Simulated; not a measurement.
# BAs seen along its three axes

BAs (space group P6₃mc, No. 186), a = 3.329 Å and c = 5.514 Å. The picture shows the structure after relaxing cell and atoms with LDA.

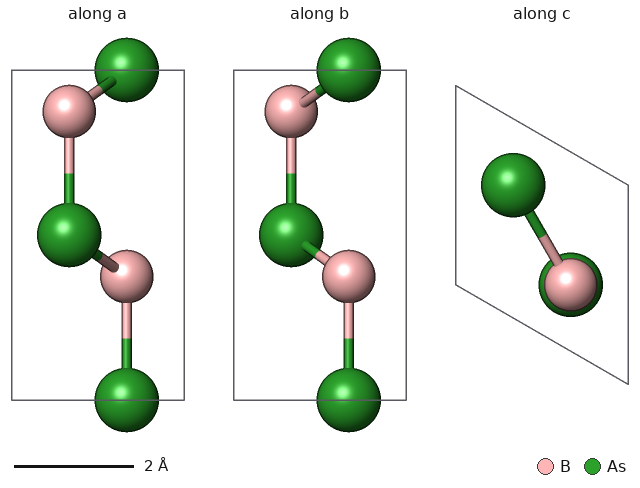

Down c the outline of the cell is a rhombus with angles of 60° and 120°, 3.33 Å on a side. The other two views show the cell's height c = 5.51 Å.

Atoms that lie behind one another merge in such a view: the 5 balls drawn show at 5 places down a, 5 places down b and 2 places down c.

BAs normally takes another structure (F4̄3m).

Cost of the run (cell relaxation, LDA, BAs, 4 atoms, k-mesh 9×9×6, cutoff 420 eV): 7.8 s of wall time on 2 threads of Intel Xeon 6975P-C (Granite Rapids), shared host.
